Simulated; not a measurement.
## B2O3 (Cmc2_1): V_O (site 2), q = 0

One charge state (0) of a vacancy in B2O3 (Cmc2_1), run in a cell of 80 host atoms with 1 O taken out.

Method: plane-wave PAW DFT, PBEsol; relaxation and single points of a defect supercell.

## Step 1: Set-up

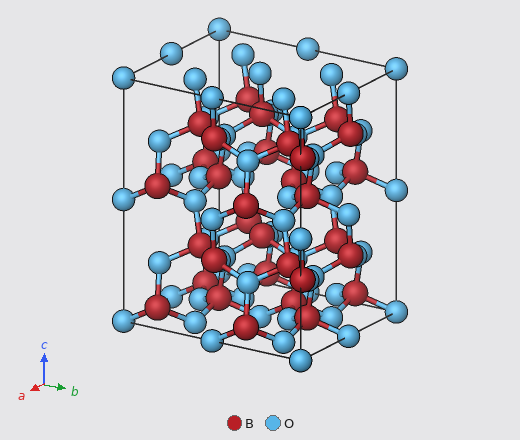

The starting structure, seen slightly off an axis (boron red, oxygen blue). Bonds to atoms that aren't drawn are left out. Some periodic images of atoms are drawn too.

The cell holds 79 atoms: 32 B and 47 O. Cell: a = 9.090 Å, b = 9.090 Å, c = 8.269 Å, α = 90.0°, β = 90.0°, γ = 61.2°. It derives from B2O3 (space group Cmc2_1). Nearest the centre at fractional (0.540, 0.670, 0.459): B61 at 1.50 Å, B72 at 1.51 Å, B32 at 1.51 Å, O75 at 2.37 Å, O69 at 2.39 Å, O79 at 2.39 Å, O49 at 2.40 Å, O29 at 2.40 Å.

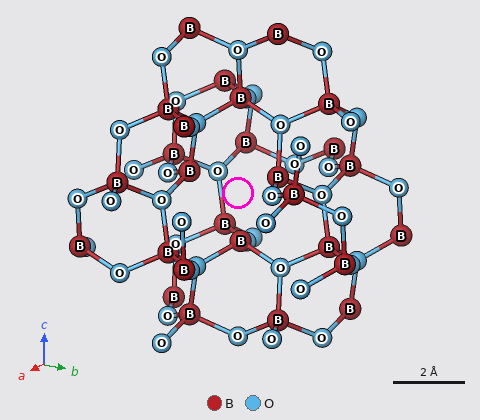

The atoms within 5 Å of the centre. A ring marks the centre wherever it is empty.

As a file:

```xyz
79
Lattice="7.8261 -4.6243 0.0000 7.8261 4.6243 0.0000 0.0000 0.0000 8.2688" Properties=species:S:1:pos:R:3 pbc="T T T"
B     1.2924    0.7344    2.3471
B     6.5338   -0.7344    0.2799
B     1.2924   -0.7344    0.2799
B     6.5338    0.7344    2.3471
O     3.9131   -1.1800    2.0672
O     3.9131    1.1800    0.0000
O     6.1873   -0.6025    1.7307
O     1.6388    0.6025    3.7979
O     6.1873    0.6025    3.7979
O     1.6388   -0.6025    1.7307
B     1.2924    0.7344    6.4815
B     6.5338   -0.7344    4.4143
B     1.2924   -0.7344    4.4143
B     6.5338    0.7344    6.4815
O     3.9131   -1.1800    6.2017
O     3.9131    1.1800    4.1345
O     6.1873   -0.6025    5.8651
O     1.6388    0.6025    7.9323
O     6.1873    0.6025    7.9323
O     1.6388   -0.6025    5.8651
B     5.2055    3.0465    2.3471
B    10.4468    1.5777    0.2799
B     5.2055    1.5777    0.2799
B    10.4468    3.0465    2.3471
O     7.8261    1.1321    2.0672
O     7.8261    3.4922    0.0000
O    10.1004    1.7096    1.7307
O     5.5519    2.9146    3.7979
O    10.1004    2.9146    3.7979
O     5.5519    1.7096    1.7307
B     5.2055    3.0465    6.4815
B    10.4468    1.5777    4.4143
B     5.2055    1.5777    4.4143
B    10.4468    3.0465    6.4815
O     7.8261    1.1321    6.2017
O     7.8261    3.4922    4.1345
O    10.1004    1.7096    5.8651
O     5.5519    2.9146    7.9323
O    10.1004    2.9146    7.9323
O     5.5519    1.7096    5.8651
B     5.2055   -1.5777    2.3471
B    10.4468   -3.0465    0.2799
B     5.2055   -3.0465    0.2799
B    10.4468   -1.5777    2.3471
O     7.8261   -3.4922    2.0672
O     7.8261   -1.1321    0.0000
O    10.1004   -2.9146    1.7307
O     5.5519   -1.7096    3.7979
O    10.1004   -1.7096    3.7979
O     5.5519   -2.9146    1.7307
B     5.2055   -1.5777    6.4815
B    10.4468   -3.0465    4.4143
B     5.2055   -3.0465    4.4143
B    10.4468   -1.5777    6.4815
O     7.8261   -3.4922    6.2017
O     7.8261   -1.1321    4.1345
O    10.1004   -2.9146    5.8651
O     5.5519   -1.7096    7.9323
O    10.1004   -1.7096    7.9323
O     5.5519   -2.9146    5.8651
B     9.1185    0.7344    2.3471
B    14.3599   -0.7344    0.2799
B     9.1185   -0.7344    0.2799
B    14.3599    0.7344    2.3471
O    11.7392   -1.1800    2.0672
O    11.7392    1.1800    0.0000
O    14.0134   -0.6025    1.7307
O    14.0134    0.6025    3.7979
O     9.4650   -0.6025    1.7307
B     9.1185    0.7344    6.4815
B    14.3599   -0.7344    4.4143
B     9.1185   -0.7344    4.4143
B    14.3599    0.7344    6.4815
O    11.7392   -1.1800    6.2017
O    11.7392    1.1800    4.1345
O    14.0134   -0.6025    5.8651
O     9.4650    0.6025    7.9323
O    14.0134    0.6025    7.9323
O     9.4650   -0.6025    5.8651
```

Screening for the image-charge correction: ε∞ = (3.12, 2.97, 3.02), ε0 = (6.32, 6.24, 6.26), computed on the host (DFPT, PBEsol).

The cell's shortest repeat is 8.3 Å.

## Step 2: Relaxing the atoms, PBEsol

Each atom starts 0.05 Å or so off its site in a random direction. Forces are taken at one point at (¼, ¼, ¼).

Input file q0.relax/input.yaml:

```yaml
crystal:
  lattice:
    - [3.91306826, -2.31212515, 0.0]
    - [3.91306826, 2.31212515, 0.0]
    - [0.0, 0.0, 4.13440522]
  atoms:
    - { symbol: B, position: [0.0063255, 0.32394845, 0.567691] }
    - { symbol: B, position: [0.9936745, 0.67605155, 0.067691] }
    - { symbol: B, position: [0.32394845, 0.0063255, 0.067691] }
    - { symbol: B, position: [0.67605155, 0.9936745, 0.567691] }
    - { symbol: O, position: [0.75518604, 0.24481396, 0.50001086] }
    - { symbol: O, position: [0.24481396, 0.75518604, 1.086e-05] }
    - { symbol: O, position: [0.92088681, 0.66030242, 0.41860456] }
    - { symbol: O, position: [0.07911319, 0.33969758, 0.91860456] }
    - { symbol: O, position: [0.66030242, 0.92088681, 0.91860456] }
    - { symbol: O, position: [0.33969758, 0.07911319, 0.41860456] }
  supercell: [2, 2, 2]
  defects: [{ vacancy: 67 }]
basis:
  ecutwfc: 420
  xc_grid: 2
hamiltonian:
  xc: pbesol
kpoints:
  mp_grid: { grid: [1, 1, 1], shift: [0.25, 0.25, 0.25] }
scf:
  occupations: { method: fixed }
  max_iter: 80
output:
  forces: true
  charged_corrections: { epsilon: [3.12, 2.97, 3.02], static_epsilon: [6.32, 6.24, 6.26] }
relax:
  f_tol: 0.01
  max_steps: 80
  random_displacement: { amplitude: 0.05, seed: 7654 }
checkpoint:
  write: "../q0.relax.run"
  compress: false
  write_wavefunctions: true
  write_every: 100000
```

Command:

```sh
$ dft run input.yaml --threads 2 --pin off --max-ram 3768MiB --backend cpu --events-out ev --progress --plain --runs-dir out
```

Numbers of over 12 decimals in the logs are rounded to 6 here.

Output:

```text
[... repeated set-up lines and file paths are left out, and long positions are rounded to six places ...]
Engine: dft, aarch64-unknown-linux-gnu
Pseudopotentials: kind: paw
Pseudopotential: B, paw, valence charge 3, recommended cutoff 420 eV (normal), B.paw
Pseudopotential: O, paw, valence charge 6, recommended cutoff 420 eV (normal), O.paw
Functional definition: PBEsol
  exchange = pbesol_x
  correlation = pbesol_c
Crystal: 79 atoms, lattice volume = 598.497 Å³
Basis set: ecut = 420 eV, 11727 PW (Γ), exchange–correlation on 128×128×120 points (8 copies of the dense FFT grid, shifted against one another)
Bands: 268, of which v1, the nominal top of the filled ones, is band 189 counted from 1 (188 counted from 0)
Symmetry: 1 space group operations
k-points: 1
Non-local potential: B, projectors of the file, l = 0: 2, l = 1: 2, l = 2: 1
Non-local potential: O, projectors of the file, l = 0: 2, l = 1: 2, l = 2: 1
PAW form: soft (Blöchl's): semilocal exchange-correlation on the pseudo side does not see the compensation charge
PAW frozen core: B, regenerated for the run's functional, and the local potential with it (the file was generated under x = pbe(κ = 0.804, μ = 0.219515), c = pbe(β = 0.066725))
PAW frozen core: O, regenerated for the run's functional, and the local potential with it (the file was generated under x = pbe(κ = 0.804, μ = 0.219515), c = pbe(β = 0.066725))
PAW one-centre angular grid: B, 110 points (default); XC on 64 Gauss nodes
PAW one-centre angular grid: O, 110 points (default); XC on 64 Gauss nodes
Initial density: superposition of atomic densities (neutral atoms: chi_scale 0, normalization atom), corrected by the library's trained network
Initial wavefunctions: pseudopotential atomic-orbital guess
Functional: x = pbesol(κ = 0.804, μ = 0.123457), c = pbesol(β = 0.046)
SCF iter   1: F=—  HF=-31311.849721 eV  |F-HF|=—  |Δ(HF+E_count)|=         —  Δρ=1.14e-2  dr2=8.49e-1  ethr=1.77e-3  ⟨swp⟩=5.0  Hψ=872  notcnv=0  defer=77
preconditioner: auto → Resta (q_TF=auto, 2.527 Å⁻¹)  ε∞=3.4  [insulator: Δε(μ)=4.361 eV  Ē_g=19.119 eV  n_scr=162 (ndim 8)  ℏωp=29.5 eV  f_vac=0.041  ε∞_Penn≈3.4]
SCF iter   2: F=—  HF=-31311.609466 eV  |F-HF|=—  |Δ(HF+E_count)|=   2.40e-1  Δρ=3.10e-3  dr2=1.09e-1  ethr=2.25e-4  ⟨swp⟩=3.0  Hψ=412  notcnv=0  defer=77
SCF iter   3: F=—  HF=-31311.580080 eV  |F-HF|=—  |Δ(HF+E_count)|=   2.94e-2  Δρ=1.42e-3  dr2=1.92e-2  ethr=2.89e-5  ⟨swp⟩=4.0  Hψ=356  notcnv=0  defer=77
SCF iter   4: F=—  HF=-31311.573596 eV  |F-HF|=—  |Δ(HF+E_count)|=   6.48e-3  Δρ=3.46e-4  dr2=6.76e-4  ethr=5.08e-6  ⟨swp⟩=4.0  Hψ=504  notcnv=0  defer=77
SCF iter   5: F=—  HF=-31311.574080 eV  |F-HF|=—  |Δ(HF+E_count)|=   4.84e-4  Δρ=2.03e-4  dr2=1.75e-4  ethr=1.79e-7  ⟨swp⟩=2.0  Hψ=351  notcnv=0  defer=77
SCF iter   6: F=—  HF=-31311.574052 eV  |F-HF|=—  |Δ(HF+E_count)|=   2.79e-5  Δρ=4.53e-5  dr2=1.11e-5  ethr=4.62e-8  ⟨swp⟩=2.0  Hψ=351  notcnv=0  defer=77
SCF iter   7: F=-31311.574060 eV  HF=-31311.574059 eV  |F-HF|=9.89e-8  |Δ(HF+E_count)|=   7.11e-6  Δρ=1.24e-5  dr2=9.05e-7  ethr=6.61e-10  ⟨swp⟩=4.0  Hψ=733  notcnv=0
SCF 1 converged in 7 iterations: F = -31311.574060 eV  dr2 = 9.05e-7
  greatest PAW one-centre occupation: 0.865 electrons in one spin orbital (limit 2), on the O atom at site 15 (counted from 0), in its partial waves of l = 0
relax step   1: F+E_penalty+E_count = -31311.57405955 eV  Δ(F+E_penalty+E_count) = +0.000e0 eV  max|allowed force component| = 3.175e0 eV/Å  Δτ_max = 0.0000 Å  (7 SCF iters, dr2 threshold 2.50e-6 eV, accepted)
[... the SCF cycles and remarks between the steps are left out from here to the last step ...]
relax step   2: F+E_penalty+E_count = -31313.47202847 eV  Δ(F+E_penalty+E_count) = -1.898e0 eV  max|allowed force component| = 1.361e0 eV/Å  Δτ_max = 0.0970 Å  (5 SCF iters, dr2 threshold 1.00e-4 eV, accepted)
relax step   3: F+E_penalty+E_count = -31314.16890934 eV  Δ(F+E_penalty+E_count) = -6.969e-1 eV  max|allowed force component| = 1.165e0 eV/Å  Δτ_max = 0.2000 Å  (6 SCF iters, dr2 threshold 1.00e-4 eV, accepted)
relax step   4: F+E_penalty+E_count = -31314.25238008 eV  Δ(F+E_penalty+E_count) = -8.347e-2 eV  max|allowed force component| = 7.854e-1 eV/Å  Δτ_max = 0.1531 Å  (5 SCF iters, dr2 threshold 1.00e-4 eV, accepted)
relax step   5: F+E_penalty+E_count = -31314.24635475 eV  Δ(F+E_penalty+E_count) = +6.025e-3 eV  max|allowed force component| = 6.497e-1 eV/Å  Δτ_max = 0.1204 Å  (5 SCF iters, dr2 threshold 1.00e-4 eV, rejected (line search))
relax step   6: F+E_penalty+E_count = -31314.29076488 eV  Δ(F+E_penalty+E_count) = -3.838e-2 eV  max|allowed force component| = 1.458e-1 eV/Å  Δτ_max = 0.0602 Å  (7 SCF iters, accepted)
relax step   7: F+E_penalty+E_count = -31314.29598350 eV  Δ(F+E_penalty+E_count) = -5.219e-3 eV  max|allowed force component| = 1.254e-1 eV/Å  Δτ_max = 0.0147 Å  (5 SCF iters, dr2 threshold 1.33e-6 eV, accepted)
relax step   8: F+E_penalty+E_count = -31314.29819352 eV  Δ(F+E_penalty+E_count) = -2.210e-3 eV  max|allowed force component| = 4.794e-2 eV/Å  Δτ_max = 0.0174 Å  (5 SCF iters, dr2 threshold 9.82e-7 eV, accepted)
relax step   9: F+E_penalty+E_count = -31314.29856265 eV  Δ(F+E_penalty+E_count) = -3.691e-4 eV  max|allowed force component| = 3.128e-2 eV/Å  Δτ_max = 0.0065 Å  (5 SCF iters, dr2 threshold 3.36e-7 eV, accepted)
relax step  10: F+E_penalty+E_count = -31314.29870763 eV  Δ(F+E_penalty+E_count) = -1.450e-4 eV  max|allowed force component| = 8.742e-3 eV/Å  Δτ_max = 0.0027 Å  (4 SCF iters, dr2 threshold 1.43e-7 eV, accepted)
iter 1 solved again at ethr=3.39e-11 eV; its pass at ethr=3.10e-3 eV (dr2=1.28e-7 eV) is discarded
SCF iter   1: F=—  HF=-31314.298727 eV  |F-HF|=—  |Δ(HF+E_count)|=         —  Δρ=5.76e-6  dr2=1.28e-7  ethr=3.39e-11  ⟨swp⟩=1.0  Hψ=610  notcnv=0  defer=71
SCF iter   2: F=-31314.298708 eV  HF=-31314.298708 eV  |F-HF|=6.03e-9  |Δ(HF+E_count)|=   1.97e-5  Δρ=2.95e-6  dr2=3.95e-8  ethr=2.65e-11  ⟨swp⟩=2.0  Hψ=794  notcnv=0
SCF 11 converged in 2 iterations: F = -31314.298708 eV  dr2 = 3.95e-8
relax step  11: F+E_penalty+E_count = -31314.29870765 eV  Δ(F+E_penalty+E_count) = -2.566e-8 eV  max|allowed force component| = 8.721e-3 eV/Å  Δτ_max = 0.0000 Å  (2 SCF iters, accepted)
NSCF: frozen V_eff on 1 k-points
the band table was solved once a step of the walk had ended and its energy, with any forces and stress, was formed, with the checks that follow a solve (1358 applications of the Hamiltonian). They found nothing against the state; [...]
SCF converged after 2 iterations
Free energy (F): -31314.298708 eV
Harris-Foulkes:  -31314.298708 eV  (|F-HF|=6.03e-9)
Internal energy: -31314.298708 eV  (E = F + TS)
E sigma→0 (E₀):  -31314.298708 eV
Fermi energy:    6.937524 eV
--- Per-component energies (eV) ---
  E_band       = -922.675192
  E_kinetic    = 9901.427658
  E_local      = -19325.415545  (includes V_loc(G=0)·N_el)
  E_nonlocal   = 2639.385409
  E_hartree    = 6641.168167
  E_xc         = -4434.116235
  E_vxc        = -5598.046884  (∫ρ·V_xc dr)
  E_paw        = -9624.433608  (= ΣΔE_a)
  E_vpaw       = -1822.481598  (= ΣTr[D̂ρ^β])
  E_aug_tail   = 0.121043  (compensation charges beyond the density's cutoff)
  E_ewald      = -17114.564877
  E_core_change = 2.129282  (= ΣΔE_core)
  E_smearing   = -0.000000  (= −TS)
  E_closure    = 0.000000  (closes the sum)
  Σ components = -31314.298708   (vs F -31314.298708, Δ=0.00e0)
--- Forces (eV/Å), atoms counted from 1 ---
  atom   1  B      0.00031822    -0.00330878    -0.00081833
  atom   2  B     -0.00164032     0.00044307     0.00034517
  [... 24 atoms left out ...]
  atom  27  O      0.00379697     0.00327367    -0.00354252
  [... 1 atom left out ...]
  atom  29  O      0.00212324    -0.00131051     0.00472670
  [... 2 atoms left out ...]
  atom  32  B      0.00033780    -0.00642178    -0.00624081
  [... 16 atoms left out ...]
  atom  49  O      0.00107955    -0.00043987     0.00207641
  [... 6 atoms left out ...]
  atom  56  O      0.00030733     0.00872170    -0.00315914
  [... 4 atoms left out ...]
  atom  61  B      0.00137585    -0.00699667     0.00474942
  [... 7 atoms left out ...]
  atom  69  O     -0.00113559     0.00282388    -0.00399990
  [... 2 atoms left out ...]
  atom  72  B     -0.00042953    -0.00808508    -0.00289275
  [... 2 atoms left out ...]
  atom  75  O     -0.00236269    -0.00076681     0.00039852
  [... 3 atoms left out ...]
  atom  79  O      0.00356045    -0.00172715    -0.00062444
  max |Σ_I F_I| component: 7.14e-5 eV/Å
--- Band table (eV) ---
  k-point 0: bands = ["-16.1991", "-15.8840", "-15.6023", "-15.3622", [... 260 left out ...] "19.0559", "19.1148", "19.1790", "19.2709"]
--- Relaxed structure (11 steps of the walk, 10 accepted, 0 SCFs on fresh bases) ---
  F+E_penalty+E_count = -31314.29870765 eV   max|allowed force component| = 8.721e-3 eV/Å
  atoms:
    - { symbol: B, position: [0.002915, 0.162349, 0.283115] }
    - { symbol: B, position: [0.497087, 0.338409, 0.035286] }
    [... 24 atoms left out ...]
    - { symbol: O, position: [0.461679, 0.830530, 0.211163] }
    [... 1 atom left out ...]
    - { symbol: O, position: [0.330826, 0.954303, 0.457477] }
    [... 2 atoms left out ...]
    - { symbol: B, position: [0.498354, 0.831748, 0.528739] }
    [... 16 atoms left out ...]
    - { symbol: O, position: [0.826423, 0.464827, 0.457673] }
    [... 6 atoms left out ...]
    - { symbol: O, position: [0.613294, 0.389460, 0.497237] }
    [... 4 atoms left out ...]
    - { symbol: B, position: [0.510393, 0.662358, 0.297868] }
    [... 7 atoms left out ...]
    - { symbol: O, position: [0.670614, 0.543228, 0.211427] }
    [... 2 atoms left out ...]
    - { symbol: B, position: [0.657164, 0.512324, 0.527632] }
    [... 2 atoms left out ...]
    - { symbol: O, position: [0.621766, 0.874108, 0.497390] }
    [... 3 atoms left out ...]
    - { symbol: O, position: [0.667206, 0.542982, 0.705346] }
```

Run time: 97 s. Hardware: 2 threads of Arm Neoverse V2, shared host; peak memory 1.2 GiB; 3.1 min of CPU time.

The steps of the relaxation:

```tsv
step	energy less that of the first step (eV)	largest force component (eV/Å)
1	0.0000	3.1754
2	-1.8980	1.3613
3	-2.5948	1.1648
4	-2.6783	0.7854
5	-2.6723	0.6497
6	-2.7167	0.1458
7	-2.7219	0.1254
8	-2.7241	0.0479
9	-2.7245	0.0313
10	-2.7246	0.0087
11	-2.7246	0.0087
```

Relaxation step 5 was tried and not accepted.

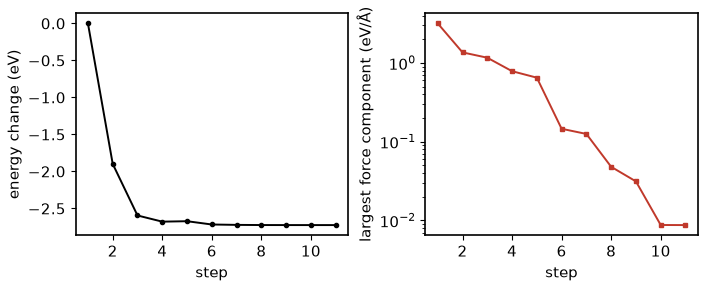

Energy and largest force along the relaxation.

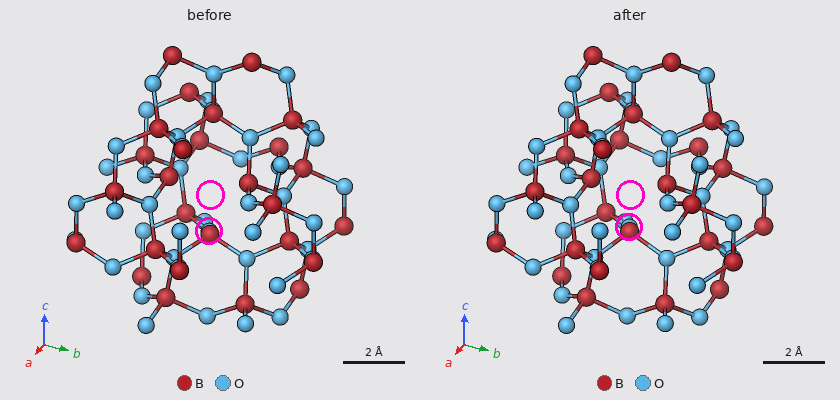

Before and after: the atoms that start within 5 Å of the centre. O25, which moves most, is ringed if it is among them. A ring with no atom in it marks the empty centre.

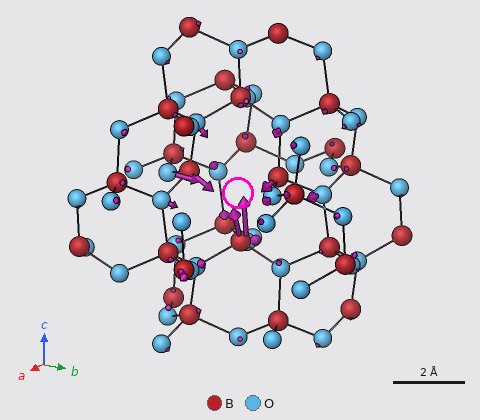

Displacements in the relaxation from the typed sites near the centre, exaggerated, the mean shift taken out; the longest in the cell stands for 0.17 Å. A ring marks the centre wherever it is empty.

The atoms that moved most (Å, from the sites as typed, ahead of the random displacement, the mean shift of all atoms taken out):

```tsv
atom	dx	dy	dz	length
O25	0.053	-0.020	0.158	0.168
B61	0.060	-0.034	0.113	0.132
O56	0.022	0.095	-0.026	0.101
B72	0.034	0.063	-0.054	0.089
B32	-0.037	-0.038	-0.045	0.070
O29	-0.043	-0.034	-0.018	0.057
O30	0.052	0.001	0.000	0.052
O37	-0.028	-0.008	-0.038	0.048
```

The largest force component ends at 0.0087 eV/Å, within the tolerance of 0.01 eV/Å. The energy fell by 2.72 eV, counted from the randomly displaced start.

Neighbours of the ideal centre at the end:

```tsv
atom	distance (Å)
B61	1.369
B72	1.427
B32	1.451
O25	2.289
O56	2.323
O75	2.333
O79	2.350
O29	2.356
O49	2.363
O69	2.371
O37	2.389
```

(Continued in part 2 of 2.)

[Logs are printed without paths, hosts, clocks, repeated set-up lines and the standing remarks that a program may print on its own settings, such as how far it seeks lower states.]

[Hosts, paths, dates, database ids (printed as entryN), source tags and the programs' standing remarks are cut or masked in the printed files.]

[A defect's name tells the site on which it was built; relaxed atoms can leave that site.]

[For some hosts the program warned that the k-mesh of the response run may be too coarse for force constants and the static dielectric constant; such warnings are not shown here.]
